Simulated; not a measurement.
**CBCl2F3O: trial inputs and their diagnosis**

Aim: try 3 inputs for CBCl2F3O as typed, read how each ends, and find what has to change.

Program: an electronic-structure code, Gaussian basis. Level of theory: the settings change from run to run. These are calculated values, not measurements.

## 1. The geometry

The geometry comes from an earlier relaxation with PBE0-D4 in a triple-zeta def2 set; it is a stationary point, not always the lowest conformer.

8 atoms, charge 0, spin multiplicity 1.

Atoms are counted from 1 here; the program's logs count them from 0.

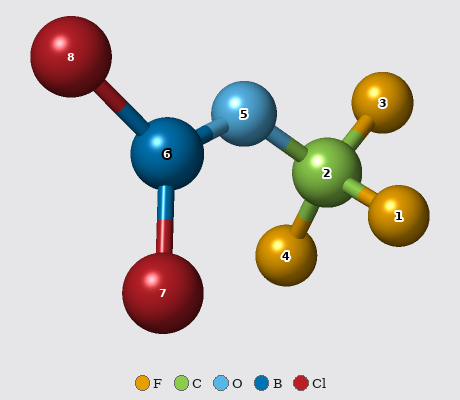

The structure; colours as in the key; atoms are numbered from 1 in the order of the file.

Coordinates:

```mol
CBCl2F3O
  3D, bonds by distance, orders not assigned

  8  7  0  0  0  0  0  0  0  0999 V2000
    0.8872   -1.3488   -0.8326 F   0  0
    1.0505   -0.1117   -0.3790 C   0  0
    2.2825    0.0069    0.0813 F   0  0
    0.8961    0.7316   -1.3928 F   0  0
    0.1967    0.1661    0.6389 O   0  0
   -1.1664    0.1593    0.5926 B   0  0
   -2.0757   -0.2227   -0.8394 Cl  0  0
   -1.9787    0.5622    2.0752 Cl  0  0
  1  2  8  0
  2  3  8  0
  2  4  8  0
  2  5  8  0
  5  6  8  0
  6  7  8  0
  6  8  8  0
M  END
```

## 2. Attempt 1

in.yaml

```yaml
crystal:
  periodic: [false, false, false]
  atoms:
    - {symbol: F, position_ang: [1.108979, -1.685945, -1.040722]}
    - {symbol: C, position_ang: [1.313137, -0.139632, -0.473783]}
    - {symbol: F, position_ang: [2.853095, 0.008663, 0.101593]}
    - {symbol: F, position_ang: [1.120168, 0.914533, -1.740939]}
    - {symbol: O, position_ang: [0.245848, 0.207608, 0.798644]}
    - {symbol: B, position_ang: [-1.458057, 0.199107, 0.740691]}
    - {symbol: Cl, position_ang: [-2.594677, -0.278401, -1.049196]}
    - {symbol: Cl, position_ang: [-2.473365, 0.702693, 2.593963]}
basis:
  gaussian: {orbitals: pcseg-2}
magnetization: {spin_polarized: true, initial_magnetization: 1}
hamiltonian: {xc: {name: HF}}
accuracy: high
output: {forces: true}
```

Started as:

```bash
$ dft run in.yaml --threads 4 --pin off --events-out ev --progress --plain --max-ram 11315MiB
```

The program printed:

```text
Error: a molecule whose nuclei and cores have a total charge of 80 cannot have a net charge of 0 together with 1 unpaired electrons
```

Wall time 0.05 s (4 threads of Arm Neoverse V1, shared host).

**Diagnosis.** The program refused the input. The number of unpaired electrons doesn't fit the electron count. Its coordinates are also moved off the relaxed structure (shortest distance 1.65 Å, against 1.32 Å), and have to be restored too. To mend it, make charge and initial_magnetization agree: an even electron count takes an even number of unpaired electrons.

## 3. Attempt 2

in.yaml

```yaml
crystal:
  periodic: [false, false, false]
  atoms:
    - {symbol: F, position_ang: [1.951802, -2.967264, -1.831670]}
    - {symbol: C, position_ang: [2.311121, -0.245752, -0.833859]}
    - {symbol: F, position_ang: [5.021447, 0.015247, 0.178804]}
    - {symbol: F, position_ang: [1.971495, 1.609578, -3.064052]}
    - {symbol: O, position_ang: [0.432692, 0.365390, 1.405613]}
    - {symbol: B, position_ang: [-2.566181, 0.350428, 1.303617]}
    - {symbol: Cl, position_ang: [-4.566631, -0.489986, -1.846584]}
    - {symbol: Cl, position_ang: [-4.353122, 1.236740, 4.565374]}
basis:
  gaussian: {orbitals: x2c-TZVPPall}
total_charge: 1
magnetization: {spin_polarized: true, initial_magnetization: 1}
hamiltonian: {xc: {name: HF}, pseudopotentials: {relativity: scalar}}
output: {forces: true}
```

The command is unchanged.

The program printed:

```text
Functional definition: HF
  name "HF"
  cite "Fock, Z. Phys. 61, 126 (1930) doi:10.1007/BF01340294"
  parent pbe
  exchange = exact_x
  correlation = 0
1934 factors; their error is unknown
mean field evaluation 1: about -36785.0946 eV, gradient 9.9e1 eV
mean field evaluation 2: about -33251.6205 eV, gradient 5.0e2 eV
mean field evaluation 4: about -36781.7356 eV, gradient 1.2e2 eV
mean field evaluation 8: about -36869.4374 eV, gradient 4.1e1 eV
mean field evaluation 16: about -36926.9028 eV, gradient 2.7e-1 eV
mean field evaluation 32: about -36927.8636 eV, gradient 1.2e-3 eV
Error: SIGTERM received: run cancelled behind 58 evaluations of the mean field
```

Run time: 91 s. Hardware: 4 threads of Arm Neoverse V1, shared host.

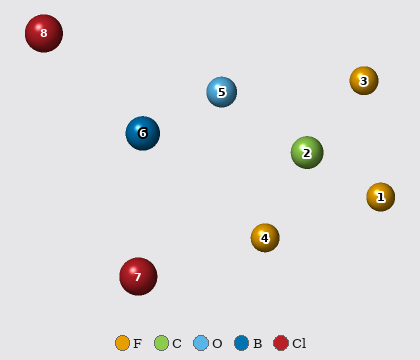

The geometry of this input.

What is wrong: Time ran out. The geometry is stretched to more than twice its size. The shortest distance is 2.91 Å (C2–F3), against 1.32 Å in the relaxed molecule. It also asks for charge 1 and multiplicity 2, another species or state than the molecule above. To mend it, use the relaxed coordinates, and set charge and spin to those of the species named.

## 4. Attempt 3

in.yaml

```yaml
crystal:
  periodic: [false, false, false]
  atoms:
    - {symbol: F, position_ang: [0.838050, -1.418501, -0.776147]}
    - {symbol: C, position_ang: [1.100620, -0.263093, -0.257868]}
    - {symbol: F, position_ang: [2.250965, 0.127906, 0.123307]}
    - {symbol: F, position_ang: [0.876912, 0.838552, -1.416537]}
    - {symbol: O, position_ang: [0.087233, 0.314778, 0.810060]}
    - {symbol: B, position_ang: [-1.205715, 0.193561, 0.614982]}
    - {symbol: Cl, position_ang: [-2.055156, -0.256769, -0.724429]}
    - {symbol: Cl, position_ang: [-1.933582, 0.431510, 1.991517]}
basis:
  gaussian: {orbitals: cc-pCVTZ, final_grid: {core_spheres: 1, valence_spheres: 1, degree: 1}}
hamiltonian: {xc: {name: PBE}}
```

The command is unchanged.

The program printed, cut to the lines that bear on the results:

```text
Functional definition: PBE
  name "PBE"
  cite "Perdew, Burke & Ernzerhof, Phys. Rev. Lett. 77, 3865 (1996) doi:10.1103/PhysRevLett.77.3865"
  parent pbe
[...]
2072 factors; their error is unknown
[...]
a density is far from that of the atoms, so the factors are made again for it
3136 factors; integrals over basis functions are off by at most 1.2e-4 eV
mean field -37685.05917903 eV, -1384.9003809788 hartree, gradient 2.2e-5 eV, S^2 0.000000; 0 other end points of the search recorded, 0 dependent functions left out
reference -37685.05923324 eV, -1384.9003829709 hartree; 40, 40 occupied and 336, 336 virtual orbitals, 3136 factors
Total energy: -37685.05923324 eV, -1384.9003829709 hartree
```

Run time: 28 s. Hardware: 4 threads of Arm Neoverse V1, shared host; peak memory 1.6 GiB.

**Diagnosis.** It ended without an error, which proves nothing about the input. The integration grid is far too coarse. Its coordinates are also moved off the relaxed structure (shortest distance 1.27 Å, against 1.32 Å), and have to be restored too. Its energy carries the error of the grid. Cure: drop final_grid and take the default grid.

## 5. How the tries ended

```tsv
attempt	level	ended	cause	time
1	HF/pcseg-2	refused	the number of unpaired electrons doesn't fit the electron count	0.05 s
2	HF/x2c-TZVPPall	timeout	the geometry is stretched to more than twice its size	91 s
3	PBE/cc-pCVTZ	converged	the integration grid is far too coarse	28 s
```

1 refused, 1 timeout, 1 converged. A refusal costs next to no computing time. The dangerous case is the input that converges on a wrong geometry, charge, spin, basis or grid: often only a look at the input shows it.
